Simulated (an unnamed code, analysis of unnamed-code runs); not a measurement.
## The substitutional impurity F_O in MgO (Fm-3m) at charge +1

How does the lattice of MgO (Fm-3m) respond to F_O at charge +1, and which states lie at the filling edge? The model is a cell of 54 host atoms with 1 O taken out and 1 F put in.

Main program and level: unnamed code; plane-wave PAW DFT, PBEsol; relaxation and single points of a defect supercell at fixed charge in a uniform background.

## Step 1: The structure

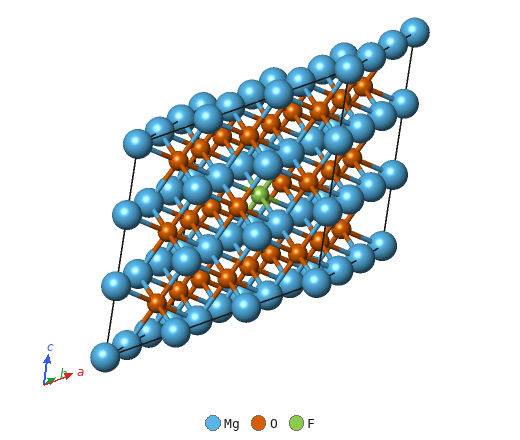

The starting structure, seen slightly off an axis (magnesium blue, oxygen orange, fluorine green). Bonds to atoms that aren't drawn are left out. Some periodic images of atoms are drawn too.

The cell holds 54 atoms: 27 Mg, 26 O and 1 F. Cell: a = 8.941 Å, b = 8.941 Å, c = 8.941 Å, α = 60.0°, β = 60.0°, γ = 60.0°. It derives from MgO (space group Fm-3m). Nearest the centre at fractional (0.500, 0.500, 0.500): F28 at 0.00 Å, Mg29 at 2.11 Å, Mg35 at 2.11 Å, Mg51 at 2.11 Å, Mg47 at 2.11 Å, Mg45 at 2.11 Å, Mg33 at 2.11 Å, O12 at 2.98 Å. The cell carries charge +1.

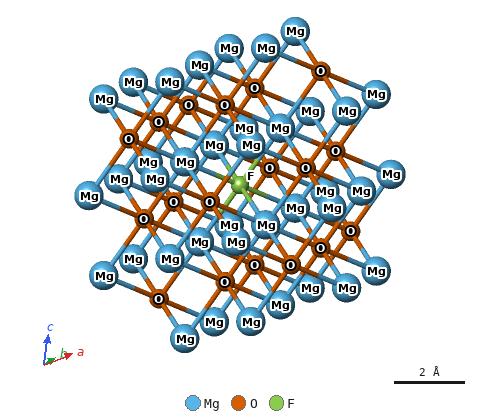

The atoms within 5 Å of the centre.

Coordinates:

```xyz
54
Lattice="0.0000 6.3223 6.3223 6.3223 0.0000 6.3223 6.3223 6.3223 0.0000" Properties=species:S:1:pos:R:3 pbc="T T T"
Mg    0.0000    0.0000    0.0000
O     2.1074    2.1074    2.1074
Mg    2.1074    2.1074    0.0000
O     4.2149    4.2149    2.1074
Mg    4.2149    4.2149    0.0000
O     6.3223    6.3223    2.1074
Mg    2.1074    0.0000    2.1074
O     4.2149    2.1074    4.2149
Mg    4.2149    2.1074    2.1074
O     6.3223    4.2149    4.2149
Mg    6.3223    4.2149    2.1074
O     8.4297    6.3223    4.2149
Mg    4.2149    0.0000    4.2149
O     6.3223    2.1074    6.3223
Mg    6.3223    2.1074    4.2149
O     8.4297    4.2149    6.3223
Mg    8.4297    4.2149    4.2149
O    10.5372    6.3223    6.3223
Mg    0.0000    2.1074    2.1074
O     2.1074    4.2149    4.2149
Mg    2.1074    4.2149    2.1074
O     4.2149    6.3223    4.2149
Mg    4.2149    6.3223    2.1074
O     6.3223    8.4297    4.2149
Mg    2.1074    2.1074    4.2149
O     4.2149    4.2149    6.3223
Mg    4.2149    4.2149    4.2149
F     6.3223    6.3223    6.3223
Mg    6.3223    6.3223    4.2149
O     8.4297    8.4297    6.3223
Mg    4.2149    2.1074    6.3223
O     6.3223    4.2149    8.4297
Mg    6.3223    4.2149    6.3223
O     8.4297    6.3223    8.4297
Mg    8.4297    6.3223    6.3223
O    10.5372    8.4297    8.4297
Mg    0.0000    4.2149    4.2149
O     2.1074    6.3223    6.3223
Mg    2.1074    6.3223    4.2149
O     4.2149    8.4297    6.3223
Mg    4.2149    8.4297    4.2149
O     6.3223   10.5372    6.3223
Mg    2.1074    4.2149    6.3223
O     4.2149    6.3223    8.4297
Mg    4.2149    6.3223    6.3223
O     6.3223    8.4297    8.4297
Mg    6.3223    8.4297    6.3223
O     8.4297   10.5372    8.4297
Mg    4.2149    4.2149    8.4297
O     6.3223    6.3223   10.5372
Mg    6.3223    6.3223    8.4297
O     8.4297    8.4297   10.5372
Mg    8.4297    8.4297    8.4297
O    10.5372   10.5372   10.5372
```

The host's dielectric constants go in as inputs: 3.24 for the electrons alone, 10.37 with the ions, from a response run on this crystal (DFPT, PBEsol) at that run's own cell.

The cell's shortest repeat is 8.9 Å.

## Step 2: Relaxing the atoms, PBEsol

Random displacements of about 0.05 Å break the site symmetry at the start, so that the relaxation can reach a distorted minimum if there is one. Forces are taken at the zone centre alone. The cell holds 1 electron fewer than the neutral one, with a uniform background that keeps it neutral on the whole.

Contents of qp1.relax_smeared/input.yaml:

```yaml
crystal:
  lattice:
    - [0.0, 2.10743285, 2.10743285]
    - [2.10743285, 0.0, 2.10743285]
    - [2.10743285, 2.10743285, 0.0]
  atoms:
    - { symbol: Mg, position: [0.0, 0.0, 0.0] }
    - { symbol: O, position: [0.5, 0.5, 0.5] }
  supercell: [3, 3, 3]
  defects: [{ substitution: { at: 27, symbol: F } }]
total_charge: 1
basis:
  ecutwfc: 420
  xc_grid: 2
hamiltonian:
  xc: pbesol
  pseudopotentials: { kind: paw, paw: { folder: soft_1 }, xc_functional: pbe }
kpoints:
  mp_grid: { grid: [1, 1, 1] }
scf:
  occupations: { method: fermi_dirac, width: 0.01 }
  max_iter: 60
output:
  forces: true
  charged_corrections: { epsilon: 3.24, static_epsilon: 10.37 }
relax:
  f_tol: 0.01
  max_steps: 80
  random_displacement: { amplitude: 0.05, seed: 3303 }
checkpoint:
  write: "../qp1.relax_smeared.run"
  compress: false
  write_wavefunctions: true
  write_every: 100000
```

On the command line:

```sh
dft run input.yaml --threads 4 --pin off --max-ram 11304MiB --backend cpu --events-out ev --progress --plain --runs-dir out
```

Numbers of over 12 decimals in the logs are rounded to 6 here.

The program printed:

```text
[... repeated set-up lines and file paths are left out, and long positions are rounded to six places ...]
Engine: dft, aarch64-unknown-linux-gnu
Pseudopotentials: kind: paw
Pseudopotential: Mg, paw, valence charge 10, recommended cutoff 420 eV (normal), soft_1/Mg.paw
Pseudopotential: O, paw, valence charge 6, recommended cutoff 420 eV (normal), soft_1/O.paw
Pseudopotential: F, paw, valence charge 7, recommended cutoff 420 eV (normal), soft_1/F.paw
Functional definition: PBEsol
  exchange = pbesol_x
  correlation = pbesol_c
Crystal: 54 atoms, lattice volume = 505.423 Å³
Basis set: ecut = 420 eV, 9841 PW (Γ), exchange–correlation on 120×120×120 points (8 copies of the dense FFT grid, shifted against one another)
Bands: 270, of which v1, the nominal top of the filled ones, is band 216 counted from 1 (215 counted from 0)
Symmetry: 1 space group operations
k-points: 1
Non-local potential: Mg, projectors of the file, l = 0: 3, l = 1: 2, l = 2: 1
Non-local potential: O, projectors of the file, l = 0: 2, l = 1: 2, l = 2: 1
Non-local potential: F, projectors of the file, l = 0: 2, l = 1: 2, l = 2: 1
PAW form: soft (Blöchl's): semilocal exchange-correlation on the pseudo side does not see the compensation charge
PAW frozen core: Mg, regenerated for the run's functional, and the local potential with it (the file was generated under x = pbe(κ = 0.804, μ = 0.219515), c = pbe(β = 0.066725))
PAW frozen core: O, regenerated for the run's functional, and the local potential with it (the file was generated under x = pbe(κ = 0.804, μ = 0.219515), c = pbe(β = 0.066725))
PAW frozen core: F, regenerated for the run's functional, and the local potential with it (the file was generated under x = pbe(κ = 0.804, μ = 0.219515), c = pbe(β = 0.066725))
PAW one-centre angular grid: Mg, 110 points (default); XC on 64 Gauss nodes
PAW one-centre angular grid: O, 110 points (default); XC on 64 Gauss nodes
PAW one-centre angular grid: F, 110 points (default); XC on 64 Gauss nodes
Initial density: superposition of atomic densities (chi_scale 0.1, normalization cell, long waves kept (reshape's long-wave potential 0.27 eV rms))
Initial wavefunctions: pseudopotential atomic-orbital guess
Functional: x = pbesol(κ = 0.804, μ = 0.123457), c = pbesol(β = 0.046)
SCF iter   1: F=—  HF=-67105.052115 eV  |F-HF|=—  |Δ(HF+E_count)|=         —  Δρ=1.08e-1  dr2=5.08e1  ethr=3.10e-3  ⟨swp⟩=6.0  Hψ=1134  notcnv=0
preconditioner: auto → Resta (q_TF=auto, 2.658 Å⁻¹)  ε∞=3.5  [insulator: Δε(μ)=1.862 eV  Ē_g=15.507 eV  σ=0.010 eV  W_gap=1.00  n_scr=168 (ndim 8)  ℏωp=24.3 eV  f_vac=0.000  D(μ)=0.00/eV (n_scr^D=0)  ε∞_Penn≈3.5]
SCF iter   2: F=—  HF=-67096.199422 eV  |F-HF|=—  |Δ(HF+E_count)|=    8.85e0  Δρ=4.09e-2  dr2=9.57e0  ethr=3.10e-3  ⟨swp⟩=4.0  Hψ=556  notcnv=0  defer=45
SCF iter   3: F=—  HF=-67095.012606 eV  |F-HF|=—  |Δ(HF+E_count)|=    1.19e0  Δρ=1.46e-2  dr2=1.88e0  ethr=2.22e-3  ⟨swp⟩=3.0  Hψ=364  notcnv=0  defer=45
SCF iter   4: F=—  HF=-67094.608573 eV  |F-HF|=—  |Δ(HF+E_count)|=   4.04e-1  Δρ=3.20e-3  dr2=9.73e-2  ethr=4.35e-4  ⟨swp⟩=3.0  Hψ=518  notcnv=0  defer=45
SCF iter   5: F=—  HF=-67094.580125 eV  |F-HF|=—  |Δ(HF+E_count)|=   2.84e-2  Δρ=1.39e-3  dr2=1.39e-2  ethr=2.25e-5  ⟨swp⟩=3.0  Hψ=437  notcnv=0  defer=45
SCF iter   6: F=—  HF=-67094.576222 eV  |F-HF|=—  |Δ(HF+E_count)|=   3.90e-3  Δρ=2.73e-4  dr2=3.89e-4  ethr=3.22e-6  ⟨swp⟩=3.0  Hψ=516  notcnv=0  defer=45
SCF iter   7: F=—  HF=-67094.575310 eV  |F-HF|=—  |Δ(HF+E_count)|=   9.11e-4  Δρ=8.93e-5  dr2=3.17e-5  ethr=9.01e-8  ⟨swp⟩=2.0  Hψ=441  notcnv=0  defer=45
SCF iter   8: F=-67094.575308 eV  HF=-67094.575309 eV  |F-HF|=1.12e-6  |Δ(HF+E_count)|=   1.72e-6  Δρ=2.22e-5  dr2=2.10e-6  ethr=5.79e-10  ⟨swp⟩=3.0  Hψ=932  notcnv=0
SCF 1 converged in 8 iterations: F = -67094.575308 eV  dr2 = 2.10e-6
  greatest PAW one-centre occupation: 1.000 electrons in one spin orbital (limit 2), on the Mg atom at site 40 (counted from 0), in its partial waves of l = 0
relax step   1: F+E_penalty+E_count = -67094.57530760 eV  Δ(F+E_penalty+E_count) = +0.000e0 eV  max|allowed force component| = 2.409e0 eV/Å  Δτ_max = 0.0000 Å  (8 SCF iters, dr2 threshold 2.50e-6 eV, accepted)
[... the SCF cycles and remarks between the steps are left out from here to the last step ...]
relax step   2: F+E_penalty+E_count = -67095.62664801 eV  Δ(F+E_penalty+E_count) = -1.051e0 eV  max|allowed force component| = 9.292e-1 eV/Å  Δτ_max = 0.0901 Å  (5 SCF iters, dr2 threshold 1.00e-4 eV, accepted)
relax step   3: F+E_penalty+E_count = -67095.93943974 eV  Δ(F+E_penalty+E_count) = -3.128e-1 eV  max|allowed force component| = 2.534e-2 eV/Å  Δτ_max = 0.0628 Å  (5 SCF iters, dr2 threshold 5.40e-5 eV, accepted)
relax step   4: F+E_penalty+E_count = -67095.93944450 eV  Δ(F+E_penalty+E_count) = -4.766e-6 eV  max|allowed force component| = 2.541e-2 eV/Å  Δτ_max = 0.0000 Å  (4 SCF iters, accepted)
SCF iter   1: F=—  HF=-67095.940904 eV  |F-HF|=—  |Δ(HF+E_count)|=         —  Δρ=2.50e-4  dr2=1.89e-4  ethr=3.65e-7  ⟨swp⟩=5.0  Hψ=564  notcnv=0  defer=45
SCF iter   2: F=—  HF=-67095.940869 eV  |F-HF|=—  |Δ(HF+E_count)|=   3.48e-5  Δρ=1.31e-4  dr2=5.28e-5  ethr=4.38e-8  ⟨swp⟩=2.0  Hψ=341  notcnv=0  defer=45
SCF iter   3: F=—  HF=-67095.939694 eV  |F-HF|=—  |Δ(HF+E_count)|=   1.18e-3  Δρ=2.99e-5  dr2=3.31e-6  ethr=1.22e-8  ⟨swp⟩=2.0  Hψ=414  notcnv=0  defer=45
SCF iter   4: F=—  HF=-67095.939693 eV  |F-HF|=—  |Δ(HF+E_count)|=   6.38e-7  Δρ=8.50e-6  dr2=2.24e-7  ethr=7.67e-10  ⟨swp⟩=2.0  Hψ=333  notcnv=0  defer=45
SCF iter   5: F=-67095.939693 eV  HF=-67095.939693 eV  |F-HF|=1.28e-9  |Δ(HF+E_count)|=   1.78e-8  Δρ=1.97e-6  dr2=1.27e-8  ethr=2.31e-11  ⟨swp⟩=4.0  Hψ=788  notcnv=0
SCF 5 converged in 5 iterations: F = -67095.939693 eV  dr2 = 1.27e-8
relax step   5: F+E_penalty+E_count = -67095.93969289 eV  Δ(F+E_penalty+E_count) = -2.484e-4 eV  max|allowed force component| = 3.919e-4 eV/Å  Δτ_max = 0.0028 Å  (5 SCF iters, accepted)
NSCF: frozen V_eff on 1 k-points
the band table was solved once a step of the walk had ended and its energy, with any forces and stress, was formed, with the checks that follow a solve (1070 applications of the Hamiltonian). They found nothing against the state; [...]
SCF converged after 5 iterations
Free energy (F): -67095.939693 eV
Harris-Foulkes:  -67095.939693 eV  (|F-HF|=1.28e-9)
Internal energy: -67095.939693 eV  (E = F + TS)
E sigma→0 (E₀):  -67095.939693 eV
Fermi energy:    10.203003 eV
--- Per-component energies (eV) ---
  E_band       = -7940.716163
  E_kinetic    = 6577.943502
  E_local      = -45941.186749  (includes V_loc(G=0)·N_el)
  E_nonlocal   = 6721.163973
  E_hartree    = 15234.138695
  E_xc         = -2678.473963
  E_vxc        = -3450.444294  (∫ρ·V_xc dr)
  E_paw        = -12094.626731  (= ΣΔE_a)
  E_vpaw       = -2316.490927  (= ΣTr[D̂ρ^β])
  E_aug_tail   = 0.019592  (compensation charges beyond the density's cutoff)
  E_ewald      = -34917.467222
  E_core_change = 2.549211  (= ΣΔE_core)
  E_smearing   = -0.000000  (= −TS)
  E_closure    = 0.000000  (closes the sum)
  E_deformation_potential = 18.225212  (in the stress; not in F)
  Σ components = -67095.939693   (vs F -67095.939693, Δ=0.00e0)
--- Forces (eV/Å), atoms counted from 1 ---
  atom   1  Mg     0.00005544    -0.00002192     0.00008632
  atom   2  O     -0.00011766    -0.00030396     0.00018450
  [... 9 atoms left out ...]
  atom  12  O     -0.00039219     0.00015395     0.00006984
  [... 15 atoms left out ...]
  atom  28  F     -0.00020438    -0.00017374     0.00017019
  atom  29  Mg     0.00011796     0.00004472    -0.00008821
  atom  30  O     -0.00035639    -0.00015767    -0.00026300
  [... 1 atom left out ...]
  atom  32  O      0.00006748     0.00007521    -0.00013433
  atom  33  Mg     0.00004599    -0.00000705    -0.00006887
  [... 1 atom left out ...]
  atom  35  Mg     0.00014627    -0.00004980     0.00006382
  [... 9 atoms left out ...]
  atom  45  Mg     0.00002988    -0.00006513     0.00011653
  [... 1 atom left out ...]
  atom  47  Mg     0.00020336     0.00005382    -0.00005002
  [... 3 atoms left out ...]
  atom  51  Mg    -0.00005451    -0.00007053    -0.00003986
  [... 3 atoms left out ...]
  max |Σ_I F_I| component: 9.45e-5 eV/Å
--- Charged-cell corrections in eV (Makov–Payne, q = +1.000 e, ε = 10.370) ---
  F (periodic)     = -67095.939693  (uncorrected; the corrections below are reported, never added to it)
  E_corr1          = +0.251747  (monopole, q²α_M/2εL)
  F Makov-Payne    = -67095.687946  (F + E_corr1; no measured alignment; for a localised charge, not one spread in a band: unchecked)
  no potential alignment in this run, which stands beside a crystal: run the host's input off dft write-host-input, and read the two finished runs by dft place-levels (neither reads a slab, a wire or a sheet, whose cell leaves a vacuum)
--- Band table (eV) ---
  k-point 0: bands = ["-64.1595", "-64.1580", "-64.1579", "-64.1579", [... 262 left out ...] "20.1741", "20.1741", "20.2022", "20.2022"]
--- Relaxed structure (5 steps of the walk, 5 accepted, 0 SCFs on fresh bases) ---
  F+E_penalty+E_count = -67095.93969289 eV   max|allowed force component| = 3.919e-4 eV/Å
  atoms:
    - { symbol: Mg, position: [-7.127922549399864e-5, 0.000153, 0.000597] }
    - { symbol: O, position: [0.166426, 0.166646, 0.167102] }
    [... 9 atoms left out ...]
    - { symbol: O, position: [0.169845, 0.500156, 0.830682] }
    [... 15 atoms left out ...]
    - { symbol: F, position: [0.499923, 0.500150, 0.500614] }
    - { symbol: Mg, position: [0.325164, 0.325390, 0.675362] }
    - { symbol: O, position: [0.499930, 0.500157, 0.830683] }
    [... 1 atom left out ...]
    - { symbol: O, position: [0.499930, 0.830232, 0.170519] }
    - { symbol: Mg, position: [0.325164, 0.674918, 0.325835] }
    [... 1 atom left out ...]
    - { symbol: Mg, position: [0.325166, 0.674915, 0.675365] }
    [... 9 atoms left out ...]
    - { symbol: Mg, position: [0.674694, 0.325386, 0.325836] }
    [... 1 atom left out ...]
    - { symbol: Mg, position: [0.674693, 0.325388, 0.675365] }
    [... 3 atoms left out ...]
    - { symbol: Mg, position: [0.674694, 0.674918, 0.325837] }
    [... 3 atoms left out ...]
```

Wall time 15 s (4 threads of Arm Neoverse V1, shared host); peak memory 0.75 GiB.

Relaxation path:

| step | energy less that of the first step (eV) | largest force component (eV/Å) |
| --- | --- | --- |
| 1 | 0.0000 | 2.4094 |
| 2 | -1.0513 | 0.9292 |
| 3 | -1.3641 | 0.0253 |
| 4 | -1.3641 | 0.0254 |
| 5 | -1.3644 | 0.0004 |

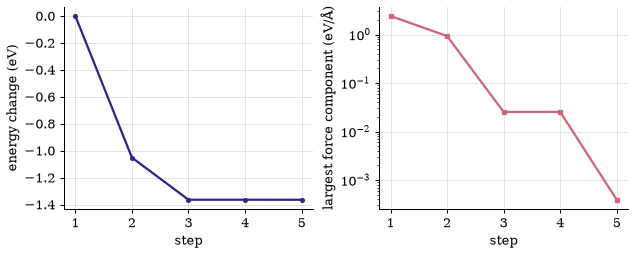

Energy and largest force along the relaxation.

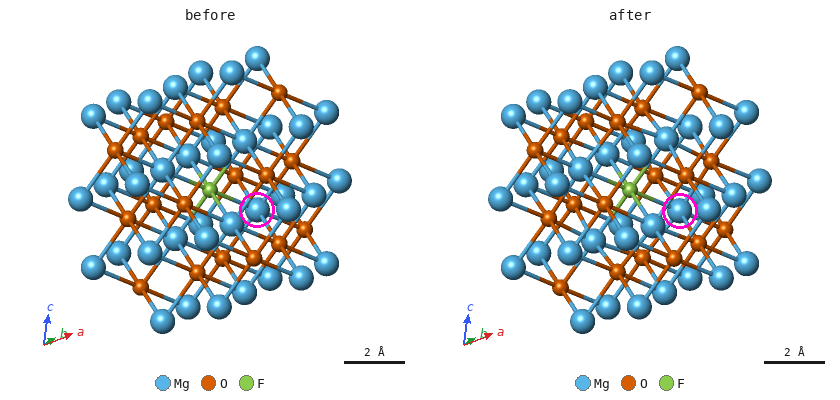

Before and after: the atoms that start within 5 Å of the centre. Mg51, which moves most, is ringed if it is among them.

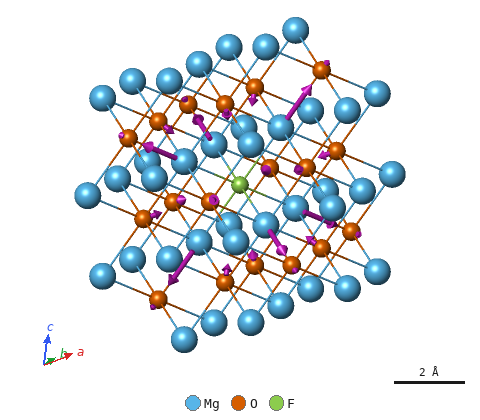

Displacements in the relaxation from the typed sites near the centre, exaggerated, the mean shift taken out; the longest in the cell stands for 0.10 Å.

The atoms that moved most (Å, from the sites as typed, ahead of the random displacement, the mean shift of all atoms taken out):

| atom | dx | dy | dz | length |
| --- | --- | --- | --- | --- |
| Mg51 | 0.000 | 0.000 | 0.102 | 0.102 |
| Mg45 | -0.102 | 0.000 | 0.000 | 0.102 |
| Mg33 | 0.000 | -0.102 | 0.000 | 0.102 |
| Mg47 | 0.000 | 0.102 | 0.000 | 0.102 |
| Mg29 | 0.000 | 0.000 | -0.102 | 0.102 |
| Mg35 | 0.102 | 0.000 | 0.000 | 0.102 |
| O26 | 0.021 | 0.021 | 0.000 | 0.029 |
| O46 | 0.000 | -0.021 | -0.021 | 0.029 |

The largest force component ends at 0.0004 eV/Å, within the tolerance of 0.01 eV/Å. The energy fell by 1.36 eV, counted from the randomly displaced start.

Neighbours of F28 at the end:

| atom | distance (Å) |
| --- | --- |
| Mg35 | 2.210 |
| Mg29 | 2.210 |
| Mg47 | 2.210 |
| Mg33 | 2.210 |
| Mg51 | 2.210 |
| Mg45 | 2.210 |
| O24 | 2.951 |
| O12 | 2.951 |
| O30 | 2.951 |
| O16 | 2.951 |
| O46 | 2.951 |
| O40 | 2.951 |
| O34 | 2.951 |
| O22 | 2.951 |
| O10 | 2.951 |
| O26 | 2.951 |

(Part 1 of 2 ends here.)

[Logs are printed without paths, hosts, clocks, repeated set-up lines and the standing remarks that a program may print on its own settings, such as how far it seeks lower states.]

[Hosts, paths, dates, database ids (printed as entryN), source tags and the programs' standing remarks are cut or masked in the printed files.]

[A defect's name tells the site on which it was built; relaxed atoms can leave that site.]

[For some hosts the program warned that the k-mesh of the response run may be too coarse for force constants and the static dielectric constant; such warnings are not shown here.]
